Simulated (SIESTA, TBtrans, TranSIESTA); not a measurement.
# point contact of two Pt(111) tips, apexes (Pt and Pt) 3.16 Å apart as built, 3 x 3 cell (relaxed at zero bias, lead layers held): electron transport, part 3 of 4

The experiment to be met: the conductance histogram of clean platinum break junctions at 4.2 K has a large peak at 1.4 to 1.8 G0, from contacts of one atom (Measurement of the conductance of a hydrogen molecule (2002), arXiv cond-mat/0208407). Which level of theory is enough for the transmission of point contact of two Pt(111) tips, apexes (Pt and Pt) 3.16 Å apart as built, 3 x 3 cell (relaxed at zero bias, lead layers held)? The current runs along the third cell vector; the first and last atoms are layers of the leads.

SIESTA 5.4.2, TBtrans 5.4.2 and TranSIESTA 5.4.2; PBE, numerical atomic orbitals (SZP), PseudoDojo norm-conserving files converted to PSML; other levels are named step by step (the session's first sound run).

So far, transmission at the Fermi level: step 5 (T(E) at 0 V, case PBE, SZP, periodic) 0.953; step 7 (case basis SZ) 0.286. Also open channels of the lead: step 5 16.2.

## Step 9: Transmission at zero bias, case basis DZP

This step: PBE, numerical atomic orbitals (DZP), PseudoDojo norm-conserving files converted to PSML; Hamiltonian of the periodic cell between leads' self-energies (TBtrans 5.4.2).

The input, TBT.fdf:

```
TS.Voltage 0 eV
TBT.HS DEV.TSHS
%block TBT.k
  4 0 0 0.0
  0 4 0 0.0
  0 0 1 0.0
%endblock TBT.k
%block TBT.Contour.line
  from -1.02 eV to 1.02 eV
  delta 0.04 eV
  method mid-rule
%endblock TBT.Contour.line
TBT.T.Bulk true
TBT.DOS.Gf true
TBT.T.Eig 5
TBT.Elecs.Eta 0.0001 eV
%include DEV.fdf
```

Started as:

```bash
> OMP_NUM_THREADS=1 mpirun -n 8 tbtrans TBT.fdf > dzp.tbt0.out
```

What it wrote:

```text
[set-up: chosen lines alone; mixer, timer, moment and ruler lines and repeats of a warning are left out throughout]
                           *  WELCOME TO TBtrans  *
reinit: Reading from file TBT.fdf
reinit: System Label: DEV
tbt: Number of transport k-points = 10
tbt: Electronic temperature (reference)             =  300.0000 K
tbt: No applied bias
tbt:           >> Electrodes <<
tbt: >> Left
tbt:   Chemical shift                               =    0.000000 eV
tbt:   Electronic temperature                       =  300.000000 K
[...]
tbt:   Electronic temperature                       =  300.000000 K
tbt:   Electrode self-energy imaginary Eta          =  0.1000E-03 eV
ts:              >> TBtrans contour <<
 Left principal cell is perfect!
 Right principal cell is perfect!
Region (17): [A]-device
  [ 28 -- 44 ]
  [ 1 -- 27 ]
  [ 28 -- 31 ]
  [ 45 -- 71 ]
  [ 32 -- 44 ]
Region (2): [TRI] device region
tbt: [memory] sum of electrode and sparse: 58.705 MB
tbt: Estimated file size of DEV.TBT.nc: 2.653 MB
[...]
Currents (ensure entire Fermi function window):
Left -> Right, V [V] / I [A]:  0.00000     V /  0.00000     A
Left -> Right, V [V] / P [W]:  0.00000     V /  0.00000     W
```

Wall time 25 min (8 MPI ranks of Arm Neoverse N1, shared host); peak memory 1.3 GiB.

One spin. Transmission against energy, zero at the Fermi level:

```tsv
energy (eV)	transmission
-1.000	0.197
-0.800	0.191
-0.600	0.468
-0.560	0.470
-0.400	0.356
-0.200	0.554
-0.040	1.12
0.000	1.02
0.040	1.23
0.200	0.854
0.400	0.702
0.600	0.681
0.800	0.722
1.000	0.725
```

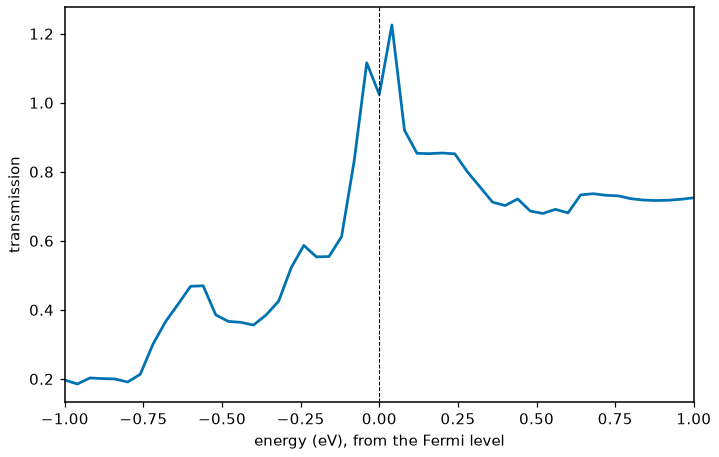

Transmission against energy.

The conductance is 1.05 G0, 4.6 % over that of the case PBE, SZP, periodic. The largest eigenchannels at the Fermi level pass 0.62, 0.23 and 0.17 (means over the transverse mesh).

## Step 10: The junction at zero bias, case functional LDA

This step: LDA, numerical atomic orbitals (SZP), PseudoDojo norm-conserving files converted to PSML; periodic run of the junction (SIESTA 5.4.2).

Changed here: functional LDA. The functional moves the levels of the channel against the Fermi level. The electrode was run again at this level first.

The input, DEV.fdf:

```
SystemLabel DEV
NumberOfAtoms 71
NumberOfSpecies 1
%block ChemicalSpeciesLabel
  1 78 Pt
%endblock ChemicalSpeciesLabel
LatticeConstant 1.0 Ang
%block LatticeVectors
  8.421642 0.000000 0.000000
  4.210821 7.293356 0.000000
  0.000000 0.000000 25.851598
%endblock LatticeVectors
AtomicCoordinatesFormat Ang
%block AtomicCoordinatesAndAtomicSpecies
  0.000000 0.000000 1.146040 1
  1.403607 2.431119 1.146040 1
  2.807214 4.862237 1.146040 1
  2.807214 0.000000 1.146040 1
  4.210821 2.431119 1.146040 1
  5.614428 4.862237 1.146040 1
  5.614428 0.000000 1.146040 1
  7.018035 2.431119 1.146040 1
  8.421642 4.862237 1.146040 1
  1.403607 0.810373 3.438121 1
  2.807214 3.241491 3.438121 1
  4.210821 5.672610 3.438121 1
  4.210821 0.810373 3.438121 1
  5.614428 3.241491 3.438121 1
  7.018035 5.672610 3.438121 1
  7.018035 0.810373 3.438121 1
  8.421642 3.241491 3.438121 1
  9.825249 5.672610 3.438121 1
  2.807214 1.620746 5.730201 1
  4.210821 4.051864 5.730201 1
  5.614428 6.482983 5.730201 1
  5.614428 1.620746 5.730201 1
  7.018035 4.051864 5.730201 1
  8.421642 6.482983 5.730201 1
  8.421642 1.620746 5.730201 1
  9.825249 4.051864 5.730201 1
  11.228856 6.482983 5.730201 1
  4.219120 2.435909 7.860240 1
  5.615456 4.855817 7.859848 1
  7.012989 2.435222 7.859848 1
  5.616153 3.242489 9.884841 1
  5.614396 3.241475 13.661481 1
  4.219329 2.436028 15.684122 1
  5.613161 4.851469 15.683991 1
  7.008076 2.435404 15.683989 1
  2.807214 1.620746 17.829316 1
  4.210821 4.051864 17.829316 1
  5.614428 6.482983 17.829316 1
  5.614428 1.620746 17.829316 1
  7.018035 4.051864 17.829316 1
  8.421642 6.482983 17.829316 1
  8.421642 1.620746 17.829316 1
  9.825249 4.051864 17.829316 1
  11.228856 6.482983 17.829316 1
  0.000000 0.000000 20.121396 1
  1.403607 2.431119 20.121396 1
  2.807214 4.862237 20.121396 1
  2.807214 0.000000 20.121396 1
  4.210821 2.431119 20.121396 1
  5.614428 4.862237 20.121396 1
  5.614428 0.000000 20.121396 1
  7.018035 2.431119 20.121396 1
  8.421642 4.862237 20.121396 1
  1.403607 0.810373 22.413477 1
  2.807214 3.241491 22.413477 1
  4.210821 5.672610 22.413477 1
  4.210821 0.810373 22.413477 1
  5.614428 3.241491 22.413477 1
  7.018035 5.672610 22.413477 1
  7.018035 0.810373 22.413477 1
  8.421642 3.241491 22.413477 1
  9.825249 5.672610 22.413477 1
  2.807214 1.620746 24.705557 1
  4.210821 4.051864 24.705557 1
  5.614428 6.482983 24.705557 1
  5.614428 1.620746 24.705557 1
  7.018035 4.051864 24.705557 1
  8.421642 6.482983 24.705557 1
  8.421642 1.620746 24.705557 1
  9.825249 4.051864 24.705557 1
  11.228856 6.482983 24.705557 1
%endblock AtomicCoordinatesAndAtomicSpecies
XC.Functional LDA
XC.Authors PW92
PAO.BasisSize SZP
PAO.EnergyShift 0.01 Ry
PAO.SplitNorm 0.15
Mesh.Cutoff 300 Ry
ElectronicTemperature 300 K
Spin non-polarized
MaxSCFIterations 200
SCF.MustConverge true
SCF.DM.Tolerance 0.0001
SCF.H.Tolerance 0.001 eV
SCF.Mixer.Method Pulay
SCF.Mixer.Weight 0.05
SCF.Mixer.History 10
WriteMullikenPop 1
%block kgrid.MonkhorstPack
  4 0 0 0.0
  0 4 0 0.0
  0 0 2 0.0
%endblock kgrid.MonkhorstPack
%block TS.Elecs
  Left
  Right
%endblock TS.Elecs
%block TS.Elec.Left
  HS ELEC.TSHS
  chemical-potential Left
  semi-inf-direction -A3
  electrode-position 1
  bulk false
  Eta 0.0001 eV
  Out-of-core true
  tbt.Out-of-core false
%endblock TS.Elec.Left
%block TS.Elec.Right
  HS ELEC.TSHS
  chemical-potential Right
  semi-inf-direction +A3
  electrode-position end -1
  bulk false
  Eta 0.0001 eV
  Out-of-core true
  tbt.Out-of-core false
%endblock TS.Elec.Right
%block TS.ChemPots
  Left
  Right
%endblock TS.ChemPots
%block TS.ChemPot.Left
  mu V/2
  contour.eq
    begin
      C-Left
      T-Left
    end
%endblock TS.ChemPot.Left
%block TS.Contour.C-Left
  part circle
  from -120.0 eV + V/2 to -10 kT + V/2
  points 40
  method g-legendre
%endblock TS.Contour.C-Left
%block TS.Contour.T-Left
  part tail
  from prev to inf
  points 10
  method g-fermi
%endblock TS.Contour.T-Left
%block TS.ChemPot.Right
  mu -V/2
  contour.eq
    begin
      C-Right
      T-Right
    end
%endblock TS.ChemPot.Right
%block TS.Contour.C-Right
  part circle
  from -120.0 eV - V/2 to -10 kT - V/2
  points 40
  method g-legendre
%endblock TS.Contour.C-Right
%block TS.Contour.T-Right
  part tail
  from prev to inf
  points 10
  method g-fermi
%endblock TS.Contour.T-Right
TS.Elecs.Neglect.Principal true
TS.Contours.Eq.Pole 2.5 eV
%block TS.Contours.nEq
  neq
%endblock TS.Contours.nEq
%block TS.Contour.nEq.neq
  part line
  from -|V|/2 - 5 kT to |V|/2 + 5 kT
  delta 0.02 eV
  method mid-rule
%endblock TS.Contour.nEq.neq
SaveElectrostaticPotential true
DM.UseSaveDM true
SolutionMethod diagon
TS.HS.Save true
```

Started as:

```bash
> OMP_NUM_THREADS=1 mpirun -n 8 siesta DEV.fdf > lda.scf0.out
```

What it wrote:

```text
[...]
initatomlists: Number of atoms, orbitals, and projectors:     71   923  2272
siesta: k-grid: Number of k-points = 23
Attempting to read DM from file... Failed...
InitMesh: MESH = 80 x 80 x 270 = 1728000
[...]
iscf     Eharris(eV)        E_KS(eV)     FreeEng(eV)     dDmax    Ef(eV) dHmax(eV)
[...]
scf:   27  -252359.989672  -252359.989702  -252360.356508  0.000058 -3.272161  0.004827
   scf:   28  -252359.989677  -252359.989690  -252360.356512  0.000068 -3.272141  0.001226
   scf:   29  -252359.989668  -252359.989679  -252360.356513  0.000024 -3.272113  0.001130
   scf:   30  -252359.989672  -252359.989675  -252360.356514  0.000015 -3.272095  0.000759
[...]
SCF Convergence by DM+H criterion
max |DM_out - DM_in|         :     0.0000149638
max |H_out - H_in|      (eV) :     0.0007594085
SCF cycle converged after 30 iterations
siesta:         Total = -252359.989675
siesta:         Fermi =      -3.272095
dhscf: Vacuum level (max, mean) =    1.874636    1.516618 eV
Job completed
```

Run time: 15 min. Hardware: 8 MPI ranks; peak memory 1.9 GiB.

The largest force on an atom between the electrode layers is 1.2 eV/Å; atoms there that the relaxation held count too.

## Step 11: Transmission at zero bias, case functional LDA

This step: LDA, numerical atomic orbitals (SZP), PseudoDojo norm-conserving files converted to PSML; Hamiltonian of the periodic cell between leads' self-energies (TBtrans 5.4.2).

TBT.fdf is that of step 9.

Started as:

```bash
> OMP_NUM_THREADS=1 mpirun -n 8 tbtrans TBT.fdf > lda.tbt0.out
```

What it wrote:

```text
[set-up: chosen lines alone; mixer, timer, moment and ruler lines and repeats of a warning are left out throughout]
                           *  WELCOME TO TBtrans  *
reinit: Reading from file TBT.fdf
reinit: System Label: DEV
tbt: Number of transport k-points = 10
tbt: Electronic temperature (reference)             =  300.0000 K
tbt: No applied bias
tbt:           >> Electrodes <<
tbt: >> Left
tbt:   Chemical shift                               =    0.000000 eV
tbt:   Electronic temperature                       =  300.000000 K
[...]
tbt:   Electronic temperature                       =  300.000000 K
tbt:   Electrode self-energy imaginary Eta          =  0.1000E-03 eV
ts:              >> TBtrans contour <<
 Left principal cell is perfect!
 Right principal cell is perfect!
Region (17): [A]-device
  [ 28 -- 44 ]
  [ 1 -- 27 ]
  [ 28 -- 31 ]
  [ 45 -- 71 ]
  [ 32 -- 44 ]
Region (2): [TRI] device region
tbt: [memory] sum of electrode and sparse: 31.221 MB
tbt: Estimated file size of DEV.TBT.nc: 1.822 MB
[...]
Currents (ensure entire Fermi function window):
Left -> Right, V [V] / I [A]:  0.00000     V /  0.00000     A
Left -> Right, V [V] / P [W]:  0.00000     V /  0.00000     W
```

Elapsed: 8.3 min, on 8 MPI ranks; peak memory 0.82 GiB.

One spin. The transmission by energy, zero at the Fermi level:

```tsv
energy (eV)	transmission
-1.000	0.242
-0.840	0.223
-0.680	0.400
-0.560	0.508
-0.520	0.415
-0.400	0.365
-0.240	0.588
-0.080	0.828
-0.040	1.11
0.000	0.999
0.040	1.24
0.080	0.935
0.240	0.853
0.400	0.696
0.520	0.668
0.680	0.721
0.840	0.700
1.000	0.707
```

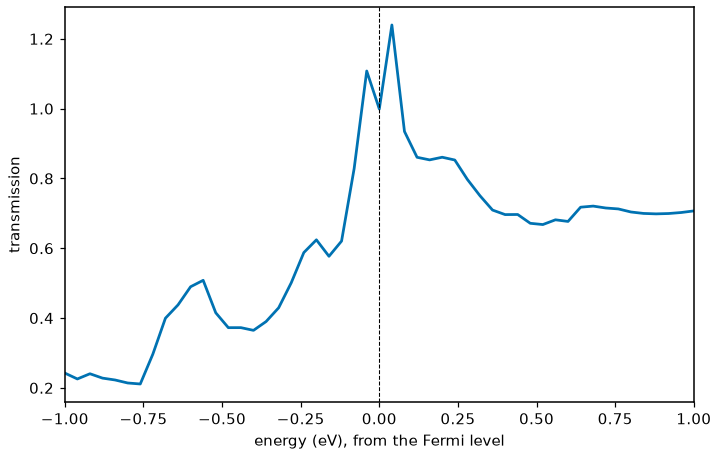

Transmission against energy.

The conductance is 1.05 G0, 3.9 % over that of the case PBE, SZP, periodic. The largest eigenchannels at the Fermi level pass 0.65, 0.21 and 0.14 (means over the transverse mesh).

## Step 12: T(E) at 0 V, case transverse k mesh 1×1

This step: PBE, numerical atomic orbitals (SZP), PseudoDojo norm-conserving files converted to PSML; Hamiltonian of the periodic cell between leads' self-energies (TBtrans 5.4.2).

Changed here: transverse k mesh 1×1. Tunnelling and scattering vary across the zone, so the transverse mesh is tested.

TBT.fdf: that of step 11 with these lines changed.

```diff
@@ -3,4 +3,4 @@
 %block TBT.k
-  4 0 0 0.0
-  0 4 0 0.0
+  1 0 0 0.0
+  0 1 0 0.0
   0 0 1 0.0
```

Started as:

```bash
> OMP_NUM_THREADS=1 mpirun -n 8 tbtrans TBT.fdf > gamma.tbt0.out
```

What it wrote:

```text
[set-up: chosen lines alone; mixer, timer, moment and ruler lines and repeats of a warning are left out throughout]
                           *  WELCOME TO TBtrans  *
reinit: Reading from file TBT.fdf
reinit: System Label: DEV
tbt: Number of transport k-points = 1
tbt: Electronic temperature (reference)             =  300.0000 K
tbt: No applied bias
tbt:           >> Electrodes <<
tbt: >> Left
tbt:   Chemical shift                               =    0.000000 eV
tbt:   Electronic temperature                       =  300.000000 K
[...]
tbt:   Electronic temperature                       =  300.000000 K
tbt:   Electrode self-energy imaginary Eta          =  0.1000E-03 eV
ts:              >> TBtrans contour <<
 Left principal cell is perfect!
 Right principal cell is perfect!
Region (17): [A]-device
  [ 28 -- 44 ]
  [ 1 -- 27 ]
  [ 28 -- 31 ]
  [ 45 -- 71 ]
  [ 32 -- 44 ]
Region (2): [TRI] device region
tbt: [memory] sum of electrode and sparse: 31.225 MB
tbt: Estimated file size of DEV.TBT.nc: 195.734 kB
[...]
Currents (ensure entire Fermi function window):
Left -> Right, V [V] / I [A]:  0.00000     V /  0.00000     A
Left -> Right, V [V] / P [W]:  0.00000     V /  0.00000     W
```

Run time: 55 s. Hardware: 8 MPI ranks; peak memory 0.82 GiB.

One spin. Transmission against energy, zero at the Fermi level:

```tsv
energy (eV)	transmission
-1.000	0.110
-0.800	0.553
-0.600	0.486
-0.400	0.476
-0.200	0.548
0.000	0.893
0.080	1.46
0.200	0.826
0.320	1.01
0.400	0.886
0.600	0.572
0.800	0.442
1.000	0.388
```

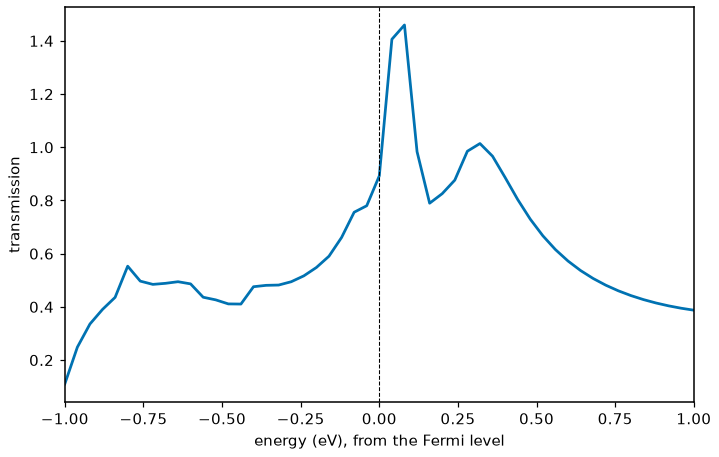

Transmission, plotted against energy.

The conductance is 1.00 G0, within 0.5 % of that of the case PBE, SZP, periodic. That is a thermal mean; T at the Fermi level itself gives 0.893 G0. The largest eigenchannels at the Fermi level pass 0.66, 0.12 and 0.12.

## Step 13: Self-consistent junction, 0 V

This step: PBE, numerical atomic orbitals (SZP), PseudoDojo norm-conserving files converted to PSML; open system by non-equilibrium Green functions (TranSIESTA 5.4.2).

Changed here: open boundaries. A periodic run needs no contour and no self-energies in its cycle; at zero bias it agrees with the open one where the leads screen well.

DEV.fdf: that of step 10 with these lines changed.

```diff
@@ -86,4 +86,4 @@
 %endblock AtomicCoordinatesAndAtomicSpecies
-XC.Functional LDA
-XC.Authors PW92
+XC.Functional GGA
+XC.Authors PBE
 PAO.BasisSize SZP
@@ -96,4 +96,6 @@
 SCF.MustConverge true
-SCF.DM.Tolerance 0.0001
-SCF.H.Tolerance 0.001 eV
+SCF.DM.Tolerance 0.002
+SCF.H.Tolerance 0.03 eV
+TS.SCF.DM.Tolerance 0.0001
+TS.SCF.H.Tolerance 2.205e-04 Ry
 SCF.Mixer.Method Pulay
@@ -188,3 +190,5 @@
 DM.UseSaveDM true
-SolutionMethod diagon
-TS.HS.Save true
+SolutionMethod transiesta
+TS.Voltage 0 eV
+TS.SCF.dQ.Converge false
+TS.Contours.nEq.Eta 0.005 eV
```

Started as:

```bash
> OMP_NUM_THREADS=1 mpirun -n 8 siesta DEV.fdf > open.scf0.out
```

What it wrote:

```text
[...]
initatomlists: Number of atoms, orbitals, and projectors:     71   923  2272
siesta: k-grid: Number of k-points = 23
ts: Voltage                                         =    0.0000 Volts
Attempting to read DM, EDM from TSDE file... Failed...
Attempting to read DM from file... Failed...
InitMesh: MESH = 80 x 80 x 270 = 1728000
[...]
iscf     Eharris(eV)        E_KS(eV)     FreeEng(eV)     dDmax    Ef(eV) dHmax(eV)
[...]
ts-scf:   29  -252241.879915  -252241.945616  -252241.945616  0.000296 -3.442831  0.011756
ts-q:   302.894   483.392     2.717   482.115     4.814  0.293E+01
ts-scf:   30  -252242.203397  -252242.060059  -252242.060059  0.000440 -3.442831  0.004412
ts-q:   302.894   483.393     2.717   482.116     4.814  0.293E+01
ts-scf:   31  -252242.074698  -252242.066474  -252242.066474  0.000044 -3.442831  0.003955
ts-q:   302.893   483.392     2.717   482.115     4.814  0.293E+01
ts-scf:   32  -252242.034200  -252242.052086  -252242.052086  0.000064 -3.442831  0.001264
[...]
SCF Convergence by DM+H criterion
max |DM_out - DM_in|         :     0.0000641576
max |H_out - H_in|      (eV) :     0.0012643000
     Q(TS) - Q(dev)          :     2.9298286896
SCF cycle converged after 32 iterations
Total charge                  [Q]  :   1280.92983
Excess charge                [dQ]  :  2.92983E+00
siesta:         Total = -252197.634426
siesta:         Fermi =      -3.442831
dhscf: Vacuum level (max, mean) =    0.436822   -0.328029 eV
Job completed
```

Wall time 32 min (8 MPI ranks); peak memory 2.2 GiB.

The run finished with changed settings (negf = true); it serves as a test.

The cycle met its tolerances with 2.9 electrons too many, so this case is not a sound solution and its transmission is not used. The charge balance is the check that shows it.

(Part 3 of 4 ends here.)

[Logs are printed without paths, hosts, clocks, repeated set-up lines and the standing remarks that a program may print on its own settings, such as how far it seeks lower states.]

[Hosts, paths, dates, database ids (printed as entryN), source tags and the programs' standing remarks are cut or masked in the printed files.]

[The hand estimate by Mott's formula is printed only where it lies within 25 % of the full integral.]
